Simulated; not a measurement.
# C4N: from a guess to a relaxed structure, part 2 of 3

The task: take a trial cell of C4N to zero force and stress.

DFT PBE, scalar-relativistic, plane waves, PAW. The steps go on from the part before.

## Step 4: A loose first relaxation

Contents of input.yaml:

```yaml
crystal:
  lattice:
    - [-2.64148623, 2.64148623, 2.64148623]
    - [2.64148623, -2.64148623, 2.64148623]
    - [2.64148623, 2.64148623, -2.64148623]
  atoms:
    - { symbol: C, position: [0.0, 0.65750057, 0.0] }
    - { symbol: C, position: [0.34249943, 0.34249943, 0.34249943] }
    - { symbol: C, position: [0.0, 0.0, 0.65750057] }
    - { symbol: C, position: [0.65750057, 0.0, 0.0] }
    - { symbol: "N", position: [0.0, 0.0, 0.0] }
basis:
  ecutwfc: 420
kpoints:
  mp_grid: { grid: [6, 6, 6] }
hamiltonian:
  xc: pbe
scf:
  occupations: { method: gaussian, width: 0.1 }
  lower_state_search: "off"
output:
  forces: true
  stress: true
  eigenvalues: true
relax:
  adjacent_minimum: "off"
  f_tol: 0.04
  max_steps: 70
  cell: { stress_tol: 0.4 }
```

The run is started by

```sh
dft run input.yaml --threads 1 --pin off --max-ram 2560MiB --backend cpu --events-out ev --progress --plain --runs-dir out
```

The program printed:

```text
Warning: RAYON_NUM_THREADS=1 ignored (pool sized by the plan → 1); use --threads N
Engine: dft, x86_64-unknown-linux-gnu
Pseudopotentials: kind: paw
Pseudopotential: C, paw, valence charge 4, recommended cutoff 420 eV (normal), C.paw
Pseudopotential: N, paw, valence charge 5, recommended cutoff 420 eV (normal), N.paw
Functional definition: PBE
  parameter kappa = 0.804
  parameter beta = 0.06672455060314922
  exchange = pbe_x(kappa = kappa, mu = beta*pi^2/3)
  correlation = pbe_c(beta = beta)
Crystal: 5 atoms, lattice volume = 73.723 Å³
Basis set: ecut = 420 eV, 1433 PW (Γ), exchange–correlation on 64×64×64 points (8 copies of the dense FFT grid, shifted against one another)
Bands: 16, of which v1, the nominal top of the filled ones, is band 11 counted from 1 (10 counted from 0)
Symmetry: 24 space group operations
Space group: I-43m (ITA 217), of the structure as read, at distance tolerance 4.2e-5 Å
k-points: 16 of 216 (time reversal used)
Non-local potential: C, projectors of the file, l = 0: 2, l = 1: 2, l = 2: 1
Non-local potential: N, projectors of the file, l = 0: 2, l = 1: 2, l = 2: 1
PAW form: soft (Blöchl's): semilocal exchange-correlation on the pseudo side does not see the compensation charge
PAW one-centre angular grid: C, 110 points (default); XC on 64 Gauss nodes
PAW one-centre angular grid: N, 110 points (default); XC on 64 Gauss nodes
Initial density: superposition of atomic densities (neutral atoms: chi_scale 0, normalization atom), corrected by the library's trained network
Initial wavefunctions: pseudopotential atomic-orbital guess
Functional: x = pbe(κ = 0.804, μ = 0.2195149727645171), c = pbe(β = 0.06672455060314922)
SCF iter   1: F=—  HF=-1367.145776 eV  |F-HF|=—  |Δ(HF+E_count)|=         —  Δρ=1.24e-2  dr2=1.38e-1  ethr=1.77e-3  ⟨swp⟩=4.1  Hψ=1125  notcnv=0
preconditioner: auto → Kerker (q_TF=auto, 2.213 Å⁻¹)  [metal: Δε(μ)=0.014 eV  Ē_g=8.164 eV  σ=0.100 eV  W_gap=0.08  n_scr=12 (ndim 8)  ℏωp=19.8 eV  f_vac=0.000  D(μ)=4.98/eV (n_scr^D=54)]
SCF iter   2: F=—  HF=-1367.116656 eV  |F-HF|=—  |Δ(HF+E_count)|=   2.91e-2  Δρ=4.65e-3  dr2=1.26e-2  ethr=6.57e-4  ⟨swp⟩=1.1  Hψ=386  notcnv=0  defer=1
SCF iter   3: F=—  HF=-1367.114651 eV  |F-HF|=—  |Δ(HF+E_count)|=   2.00e-3  Δρ=2.02e-3  dr2=2.28e-3  ethr=5.99e-5  ⟨swp⟩=2.1  Hψ=380  notcnv=0  defer=1
SCF iter   4: F=—  HF=-1367.114181 eV  |F-HF|=—  |Δ(HF+E_count)|=   4.70e-4  Δρ=2.56e-4  dr2=6.29e-5  ethr=1.09e-5  ⟨swp⟩=2.7  Hψ=413  notcnv=0  defer=1
SCF iter   5: F=—  HF=-1367.114195 eV  |F-HF|=—  |Δ(HF+E_count)|=   1.41e-5  Δρ=9.40e-5  dr2=6.37e-6  ethr=2.99e-7  ⟨swp⟩=2.7  Hψ=431  notcnv=0  defer=1
SCF iter   6: F=—  HF=-1367.114198 eV  |F-HF|=—  |Δ(HF+E_count)|=   2.44e-6  Δρ=1.97e-5  dr2=3.20e-7  ethr=3.03e-8  ⟨swp⟩=2.2  Hψ=414  notcnv=0  defer=1
SCF iter   7: F=-1367.114198 eV  HF=-1367.114198 eV  |F-HF|=4.83e-8  |Δ(HF+E_count)|=   5.69e-7  Δρ=5.24e-6  dr2=1.88e-8  ethr=4.76e-10  ⟨swp⟩=5.8  Hψ=1138  notcnv=0
SCF 1 converged in 7 iterations: F = -1367.114198 eV  dr2 = 1.88e-8
relax step   1: F+E_penalty+E_count = -1367.11419832 eV  Δ(F+E_penalty+E_count) = +0.000e0 eV  max|allowed force component| = 1.144e0 eV/Å  Δτ_max = 0.0000 Å  P = -18.443 GPa  Ω = 73.723 Å³  (7 SCF iters, dr2 threshold 1.00e-7 eV, accepted)
Crystal: 5 atoms, lattice volume = 63.470 Å³
Basis set: ecut = 420 eV, 1253 PW (Γ), exchange–correlation on 64×64×64 points (8 copies of the dense FFT grid, shifted against one another)
Initial density: handed on by an earlier stage of this run
Initial wavefunctions: those handed on with the density
iter 1 solved again at ethr=1.75e-4 eV; its pass at ethr=3.10e-3 eV (dr2=3.67e-2 eV) is discarded
SCF iter   1: F=—  HF=-1368.137006 eV  |F-HF|=—  |Δ(HF+E_count)|=         —  Δρ=1.04e-2  dr2=3.82e-2  ethr=1.75e-4  ⟨swp⟩=1.0  Hψ=1870  notcnv=0
preconditioner: auto → Kerker (q_TF=auto, 2.269 Å⁻¹)  [metal: Δε(μ)=0.045 eV  Ē_g=8.908 eV  σ=0.100 eV  W_gap=0.25  n_scr=12 (ndim 8)  ℏωp=21.4 eV  f_vac=0.000  D(μ)=4.99/eV (n_scr^D=54)]
SCF iter   2: F=—  HF=-1368.133442 eV  |F-HF|=—  |Δ(HF+E_count)|=   3.56e-3  Δρ=5.81e-3  dr2=1.27e-2  ethr=1.75e-4  ⟨swp⟩=1.0  Hψ=256  notcnv=0
SCF iter   3: F=—  HF=-1368.132526 eV  |F-HF|=—  |Δ(HF+E_count)|=   9.16e-4  Δρ=9.81e-4  dr2=4.56e-4  ethr=6.04e-5  ⟨swp⟩=2.1  Hψ=326  notcnv=0
SCF iter   4: F=—  HF=-1368.132615 eV  |F-HF|=—  |Δ(HF+E_count)|=   8.91e-5  Δρ=3.44e-4  dr2=5.48e-5  ethr=2.17e-6  ⟨swp⟩=2.5  Hψ=381  notcnv=0
SCF iter   5: F=—  HF=-1368.132668 eV  |F-HF|=—  |Δ(HF+E_count)|=   5.31e-5  Δρ=5.78e-5  dr2=1.65e-6  ethr=2.61e-7  ⟨swp⟩=2.2  Hψ=387  notcnv=0
SCF iter   6: F=-1368.132671 eV  HF=-1368.132671 eV  |F-HF|=1.56e-7  |Δ(HF+E_count)|=   2.71e-6  Δρ=1.15e-5  dr2=5.43e-8  ethr=2.38e-9  ⟨swp⟩=5.0  Hψ=1154  notcnv=0
SCF 2 converged in 6 iterations: F = -1368.132671 eV  dr2 = 5.43e-8
relax step   2: F+E_penalty+E_count = -1368.13267080 eV  Δ(F+E_penalty+E_count) = -1.018e0 eV  max|allowed force component| = 5.491e-1 eV/Å  Δτ_max = 0.0239 Å  P = -16.530 GPa  Ω = 63.470 Å³  energy of the carried Pulay correction = +2.696e-2 eV  (6 SCF iters, dr2 threshold 5.00e-7 eV, accepted)
Crystal: 5 atoms, lattice volume = 54.232 Å³
Basis set: ecut = 420 eV, 1055 PW (Γ), exchange–correlation on 64×64×64 points (8 copies of the dense FFT grid, shifted against one another)
iter 1 solved again at ethr=2.52e-4 eV; its pass at ethr=3.10e-3 eV (dr2=5.29e-2 eV) is discarded
SCF iter   1: F=—  HF=-1368.995562 eV  |F-HF|=—  |Δ(HF+E_count)|=         —  Δρ=1.33e-2  dr2=5.29e-2  ethr=2.52e-4  ⟨swp⟩=1.0  Hψ=1951  notcnv=0
preconditioner: auto → Kerker (q_TF=auto, 2.329 Å⁻¹)  [metal: Δε(μ)=0.043 eV  Ē_g=9.742 eV  σ=0.100 eV  W_gap=0.24  n_scr=12 (ndim 8)  ℏωp=23.1 eV  f_vac=0.000  D(μ)=4.51/eV (n_scr^D=54)]
SCF iter   2: F=—  HF=-1368.990656 eV  |F-HF|=—  |Δ(HF+E_count)|=   4.91e-3  Δρ=7.48e-3  dr2=1.65e-2  ethr=2.52e-4  ⟨swp⟩=1.0  Hψ=256  notcnv=0
SCF iter   3: F=—  HF=-1368.989923 eV  |F-HF|=—  |Δ(HF+E_count)|=   7.34e-4  Δρ=1.45e-3  dr2=8.20e-4  ethr=7.85e-5  ⟨swp⟩=2.0  Hψ=328  notcnv=0
SCF iter   4: F=—  HF=-1368.990074 eV  |F-HF|=—  |Δ(HF+E_count)|=   1.51e-4  Δρ=4.60e-4  dr2=6.61e-5  ethr=3.90e-6  ⟨swp⟩=2.4  Hψ=368  notcnv=0
SCF iter   5: F=—  HF=-1368.990150 eV  |F-HF|=—  |Δ(HF+E_count)|=   7.59e-5  Δρ=6.06e-5  dr2=1.58e-6  ethr=3.15e-7  ⟨swp⟩=2.2  Hψ=388  notcnv=0
SCF iter   6: F=-1368.990152 eV  HF=-1368.990152 eV  |F-HF|=1.40e-7  |Δ(HF+E_count)|=   2.79e-6  Δρ=1.23e-5  dr2=6.13e-8  ethr=2.38e-9  ⟨swp⟩=5.0  Hψ=1129  notcnv=0
SCF 3 converged in 6 iterations: F = -1368.990152 eV  dr2 = 6.13e-8
relax step   3: F+E_penalty+E_count = -1368.99015247 eV  Δ(F+E_penalty+E_count) = -8.575e-1 eV  max|allowed force component| = 3.826e-1 eV/Å  Δτ_max = 0.0243 Å  P = -12.130 GPa  Ω = 54.232 Å³  energy of the carried Pulay correction = +5.496e-2 eV  (6 SCF iters, dr2 threshold 5.00e-7 eV, accepted)
[... 11 lines left out ...]
relax step   4: F+E_penalty+E_count = -1369.86317697 eV  Δ(F+E_penalty+E_count) = -8.730e-1 eV  max|allowed force component| = 9.635e-1 eV/Å  Δτ_max = 0.0646 Å  P = -8.835 GPa  Ω = 45.908 Å³  energy of the carried Pulay correction = +8.390e-2 eV  (6 SCF iters, dr2 threshold 5.00e-7 eV, accepted)
[... 11 lines left out ...]
relax step   5: F+E_penalty+E_count = -1370.56124597 eV  Δ(F+E_penalty+E_count) = -6.981e-1 eV  max|allowed force component| = 5.734e-1 eV/Å  Δτ_max = 0.0954 Å  P = +2.375 GPa  Ω = 38.602 Å³  energy of the carried Pulay correction = +1.128e-1 eV  (6 SCF iters, dr2 threshold 5.00e-7 eV, accepted)
[... 11 lines left out ...]
relax step   6: F+E_penalty+E_count = -1369.24791174 eV  Δ(F+E_penalty+E_count) = +1.313e0 eV  max|allowed force component| = 1.783e0 eV/Å  Δτ_max = 0.1930 Å  P = -20.779 GPa  Ω = 42.364 Å³  energy of the carried Pulay correction = +9.747e-2 eV  (6 SCF iters, dr2 threshold 5.00e-7 eV, rejected (line search))
[... 11 lines left out ...]
relax step   7: F+E_penalty+E_count = -1370.61413557 eV  Δ(F+E_penalty+E_count) = -5.289e-2 eV  max|allowed force component| = 5.314e-3 eV/Å  Δτ_max = 0.0350 Å  P = +0.272 GPa  Ω = 38.126 Å³  energy of the carried Pulay correction = +1.148e-1 eV  (7 SCF iters, accepted)
[... 12 lines left out ...]
relax step   8: F+E_penalty+E_count = -1370.59800486 eV  Δ(F+E_penalty+E_count) = +1.613e-2 eV  max|allowed force component| = 5.208e-3 eV/Å  Δτ_max = 0.0000 Å  P = -0.427 GPa  Ω = 38.126 Å³  stress off target by 4.27e-1 GPa  SCF on the basis re-selected at this cell (its energy is not comparable with the rows above)  (6 SCF iters)
[... 14 lines left out ...]
relax step   9: F+E_penalty+E_count = -1370.59840595 eV  Δ(F+E_penalty+E_count) = -4.011e-4 eV  max|allowed force component| = 2.640e-3 eV/Å  Δτ_max = 0.0004 Å  P = -0.109 GPa  Ω = 38.055 Å³  energy of the carried Pulay correction = +2.904e-4 eV  (6 SCF iters, dr2 threshold 4.56e-7 eV, accepted)
iter 1 solved again at ethr=8.81e-8 eV; its pass at ethr=3.10e-3 eV (dr2=1.85e-5 eV) is discarded
SCF iter   1: F=—  HF=-1370.597944 eV  |F-HF|=—  |Δ(HF+E_count)|=         —  Δρ=1.83e-5  dr2=1.85e-8  ethr=8.81e-8  ⟨swp⟩=3.1  Hψ=1846  notcnv=0
preconditioner: auto → none  [insulator: Δε(μ)=0.164 eV  Ē_g=11.489 eV  σ=0.100 eV  W_gap=0.65  n_scr=12 (ndim 8)  ℏωp=27.6 eV  f_vac=0.000  D(μ)=2.49/eV (n_scr^D=18)  ε∞_Penn≈6.8]
SCF iter   2: F=—  HF=-1370.597940 eV  |F-HF|=—  |Δ(HF+E_count)|=   4.42e-6  Δρ=9.08e-6  dr2=4.13e-9  ethr=8.81e-11  ⟨swp⟩=2.3  Hψ=429  notcnv=0
iter 3 did not close the SCF: its close was put off for the readings that it lacked (scf_convergence_deferred on its scf_iter line)
SCF iter   3: F=-1370.597940 eV  HF=-1370.597940 eV  |F-HF|=1.65e-10  |Δ(HF+E_count)|=   1.42e-8  Δρ=1.88e-6  dr2=6.63e-10  ethr=1.96e-11  ⟨swp⟩=2.0  Hψ=427  notcnv=0
iter 4 did not close the SCF: its close was put off for the readings that it lacked (scf_convergence_deferred on its scf_iter line)
SCF iter   4: F=-1370.597940 eV  HF=-1370.597940 eV  |F-HF|=2.18e-11  |Δ(HF+E_count)|=  1.64e-10  Δρ=3.57e-7  dr2=1.01e-11  ethr=3.16e-12  ⟨swp⟩=2.0  Hψ=396  notcnv=0
iter 5 did not close the SCF: its close was put off for the readings that it lacked (scf_convergence_deferred on its scf_iter line)
SCF iter   5: F=-1370.597940 eV  HF=-1370.597940 eV  |F-HF|=2.27e-13  |Δ(HF+E_count)|=  2.48e-11  Δρ=5.80e-8  dr2=3.68e-13  ethr=1.00e-12  ⟨swp⟩=1.0  Hψ=256  notcnv=0
iter 6 did not close the SCF: its close was put off for the readings that it lacked (scf_convergence_deferred on its scf_iter line)
SCF iter   6: F=-1370.597940 eV  HF=-1370.597940 eV  |F-HF|=2.27e-13  |Δ(HF+E_count)|=  9.09e-13  Δρ=1.03e-8  dr2=1.53e-14  ethr=1.00e-12  ⟨swp⟩=1.0  Hψ=256  notcnv=0
SCF iter   7: F=-1370.597940 eV  HF=-1370.597940 eV  |F-HF|=2.27e-13  |Δ(HF+E_count)|=  4.55e-13  Δρ=1.58e-9  dr2=7.24e-16  ethr=1.00e-12  ⟨swp⟩=1.1  Hψ=579  notcnv=0
SCF 10 converged in 7 iterations: F = -1370.597940 eV  dr2 = 7.24e-16
relax step  10: F+E_penalty+E_count = -1370.59794006 eV  Δ(F+E_penalty+E_count) = +4.659e-4 eV  max|allowed force component| = 2.611e-3 eV/Å  Δτ_max = 0.0000 Å  P = -0.120 GPa  Ω = 38.055 Å³  stress off target by 1.20e-1 GPa  SCF on the basis re-selected at this cell (its energy is not comparable with the rows above)  (7 SCF iters)
basis re-selected at this cell: Δ(F+E_penalty+E_count) = +4.659e-4 eV, ΔP = -0.011 GPa vs the last step (what re-selecting the basis moved, of the pressure what is left beyond the Pulay correction that the steps carried, after the strain that the cell walked since its last selection, with what the two solves' SCF thresholds leave and, on support functions, any second-order correction that the steps lacked; it is no measure of the basis error at this ecutwfc). This SCF's stress stands 1.20e-1 GPa from its target on what of the cell is left free (relax.cell.stress_tol is 4.00e-1 GPa) and its largest allowed force component is 2.61e-3 eV/Å (relax.f_tol is 4.00e-2 eV/Å): within both
SCF converged after 7 iterations
Free energy (F): -1370.597940 eV
Harris-Foulkes:  -1370.597940 eV  (|F-HF|=2.27e-13)
Internal energy: -1370.585484 eV  (E = F + TS)
E sigma→0 (E₀):  -1370.591712 eV
Entropy (-TS):   -0.012456 eV (-2.491 meV/atom)
Fermi energy:    9.096548 eV
--- Per-component energies (eV) ---
  E_band       = 12.627118
  E_kinetic    = 457.322815
  E_local      = -537.181072  (includes V_loc(G=0)·N_el)
  E_nonlocal   = 157.592733
  E_hartree    = 138.909476
  E_xc         = -244.344038
  E_vxc        = -304.225644  (∫ρ·V_xc dr)
  E_paw        = -518.627238  (= ΣΔE_a)
  E_vpaw       = -38.700786  (= ΣTr[D̂ρ^β])
  E_aug_tail   = 0.000119  (compensation charges beyond the density's cutoff)
  E_ewald      = -824.258280
  E_smearing   = -0.012456  (= −TS)
  E_closure    = 0.000000  (closes the sum)
  Σ components = -1370.597940   (vs F -1370.597940, Δ=0.00e0)
--- Forces (eV/Å), atoms counted from 1 ---
  atom   1  C      0.00261141    -0.00261141     0.00261141
  atom   2  C     -0.00261141    -0.00261141    -0.00261141
  atom   3  C      0.00261141     0.00261141    -0.00261141
  atom   4  C     -0.00261141     0.00261141     0.00261141
  atom   5  N     -0.00000000    -0.00000000     0.00000000
  max |Σ_I F_I| component: 7.86e-16 eV/Å
--- Stress (GPa, compression-positive) ---
       -0.120147      -0.000000       0.000000
       -0.000000      -0.120147       0.000000
        0.000000       0.000000      -0.120147
  P = ⅓ Tr σ = -0.1201 GPa (-1.201 kbar)
--- Band table (eV; the first three rows and the last of 16) ---
  k-point 0: bands = ["-13.8472", "-3.1469", "-3.1469", "-3.1469", "-0.6354", "3.8839", "3.8839", "3.8839", "6.6754", "6.6754", "6.6754", "11.8822", "11.8822", "12.8478", "12.8478", "12.8478"]
  k-point 1: bands = ["-13.7067", "-4.1505", "-3.3619", "-3.1185", "0.3277", "3.1620", "3.4736", "4.6009", "6.6484", "7.0159", "7.9054", "11.1876", "11.7859", "12.7720", "12.9750", "13.2731"]
  k-point 2: bands = ["-13.3956", "-5.4335", "-3.7298", "-3.0658", "0.8317", "2.3186", "3.9133", "6.2844", "6.8964", "7.4410", "9.5252", "10.1080", "10.7156", "12.3497", "13.4255", "13.9408"]
  k-point 15: bands = ["-12.8607", "-4.9237", "-4.9237", "-4.9237", "2.2683", "2.2683", "5.7725", "5.7725", "5.7725", "8.7405", "8.7405", "8.7405", "9.0003", "15.2542", "15.2542", "15.2542"]
--- Relaxed structure (8 steps of the walk, 7 accepted, 2 SCFs on fresh bases) ---
  F+E_penalty+E_count = -1370.59794006 eV   max|allowed force component| = 2.611e-3 eV/Å   (the final SCF, on the basis selected at the relaxed cell)
  cell:  # Å, volume = 38.0547 Å³
    - [-2.118928260266028, 2.118928260266028, 2.118928260266028]
    - [2.118928260266028, -2.118928260266028, 2.118928260266028]
    - [2.118928260266028, 2.118928260266028, -2.118928260266028]
  atoms:
    - { symbol: C, position: [5.551115123125783e-17, 0.6042798672554586, 0.0] }
    - { symbol: C, position: [0.39572013274454165, 0.39572013274454165, 0.39572013274454165] }
    - { symbol: C, position: [-5.551115123125783e-17, -5.551115123125783e-17, 0.6042798672554585] }
    - { symbol: C, position: [0.6042798672554586, 5.551115123125783e-17, 0.0] }
    - { symbol: N, position: [1.9044952887499025e-18, 7.8396250032593065e-19, 8.516870095163902e-19] }
```

Wall time 13 s (1 thread of Intel Xeon Platinum 8488C (Sapphire Rapids), shared host); peak memory 0.4 GiB.

The steps of the relaxation:

| step | energy from step 1 (eV/cell) | largest force component (eV/Å) | pressure (GPa) | volume (Å³) |
| --- | --- | --- | --- | --- |
| 1 | 0.0000 | 1.1435 | -18.44 | 73.72 |
| 2 | -1.0185 | 0.5491 | -16.53 | 63.47 |
| 3 | -1.8760 | 0.3826 | -12.13 | 54.23 |
| 4 | -2.7490 | 0.9635 | -8.84 | 45.91 |
| 5 | -3.4470 | 0.5734 | 2.38 | 38.60 |
| 6 | -2.1337 | 1.7830 | -20.78 | 42.36 |
| 7 | -3.4999 | 0.0053 | 0.27 | 38.13 |
| 8 | -3.4838 | 0.0052 | -0.43 | 38.13 |
| 9 | -3.4842 | 0.0026 | -0.11 | 38.05 |
| 10 | -3.4837 | 0.0026 | -0.12 | 38.05 |

Step 1 is the start. Steps 8, 10 each repeat the geometry before them on a plane-wave basis chosen anew, so the energy can jump there without any move. Step 6 was tried and not accepted.

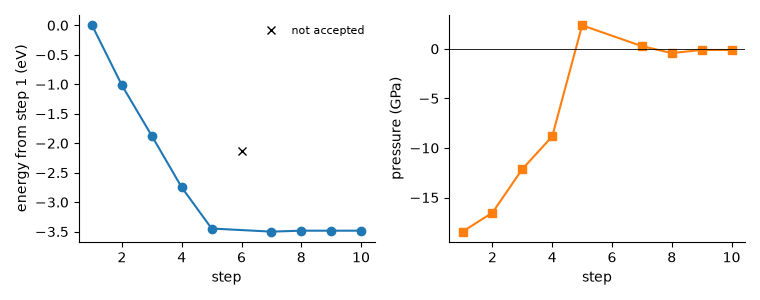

Energy and pressure along the relaxation.

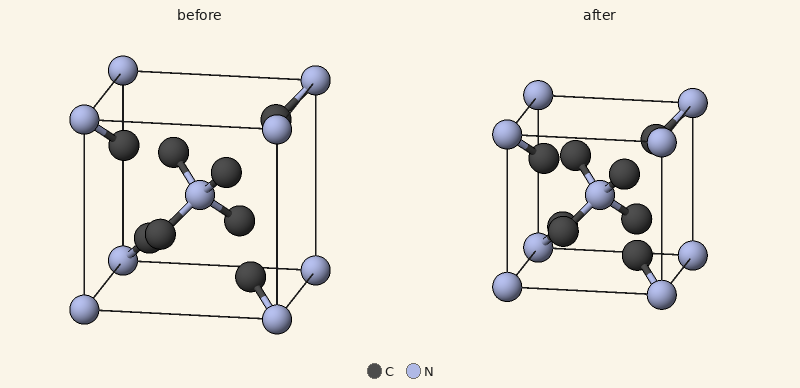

The structure before (left) and after (right) the relaxation, drawn at the same scale.

Lengths and angles in the start's conventional setting:

|  | before | after | change |
| --- | --- | --- | --- |
| a (Å) | 5.283 | 4.238 | -19.8 % |
| b (Å) | 5.283 | 4.238 | -19.8 % |
| c (Å) | 5.283 | 4.238 | -19.8 % |
| volume (Å³/atom) | 14.74 | 7.61 | -48.4 % |
| shortest distance (Å) | 1.567 | 1.452 | -7.3 % |
| space group (0.01 Å) | I-43m | I-43m | same |

The run keeps the 24 symmetry operations of the start, so it could not have lowered the symmetry.

## Step 5: Spin check on a coarse mesh

Contents of input.yaml:

```yaml
crystal:
  lattice:
    - [-2.1189282603, 2.1189282603, 2.1189282603]
    - [2.1189282603, -2.1189282603, 2.1189282603]
    - [2.1189282603, 2.1189282603, -2.1189282603]
  atoms:
    - { symbol: C, position: [0.0, 0.6042798673, 0.0], spin: 1.0 }
    - { symbol: C, position: [0.3957201327, 0.3957201327, 0.3957201327], spin: 1.0 }
    - { symbol: C, position: [0.0, 0.0, 0.6042798673], spin: 1.0 }
    - { symbol: C, position: [0.6042798673, 0.0, 0.0], spin: 1.0 }
    - { symbol: "N", position: [0.0, 0.0, 0.0], spin: 1.0 }
basis:
  ecutwfc: 420
kpoints:
  mp_grid: { grid: [6, 6, 6] }
hamiltonian:
  xc: pbe
scf:
  occupations: { method: gaussian, width: 0.1 }
  lower_state_search: "off"
output:
  forces: true
  stress: true
  eigenvalues: true
  populations: true
magnetization:
  spin_polarized: true
```

The run is started by

```sh
dft run input.yaml --threads 1 --pin off --max-ram 2560MiB --backend cpu --events-out ev --progress --plain --runs-dir out
```

The program printed (excerpt; [...] marks lines left out):

```text
[...]
SCF converged after 15 iterations
Magnetization: -0.0000 μB (10.5000 up, 10.5000 down)
Absolute magnetization: 0.0000 μB (∫|ρ↑−ρ↓|, with the PAW one-centre terms)
Spin contamination: 0.0000 ħ² per cell (⟨S²⟩ above its minimum at these occupations)
[...]
  k-point 0 ↑: bands = ["-13.8472", "-3.1469", "-3.1469", "-3.1469", "-0.6354", "3.8839", "3.8839", "3.8839", "6.6754", "6.6754", "6.6754", "11.8822", "11.8822", "12.8478", "12.8478", "12.8478", "20.2710", "20.2710"]
[...]
--- Löwdin populations: 5 sites ---
  site symbol       q [e]    m [muB]
     0      C      4.0192    -0.0000
     1      C      4.0192    -0.0000
     2      C      4.0192    -0.0000
     3      C      4.0192    -0.0000
     4      N      4.7914    -0.0000
  spilling = 0.006285 (of n_electrons = 21.000000)
```

Run time: 2.8 s. Hardware: 1 thread of Intel Xeon Platinum 8488C (Sapphire Rapids), shared host; peak memory 0.34 GiB.

Site by site:

```csv
atom,Löwdin electrons
C1,4.02
C2,4.02
C3,4.02
C4,4.02
N5,4.79
```

The same cell is solved with trial moments on C and N. The largest site moment that stays is 0.00 μB and the cell's total 0.00 μB. The workflow keeps spin only above 0.25 μB on a site, so the next run goes without spin.

(Part 2 of 3 ends here.)
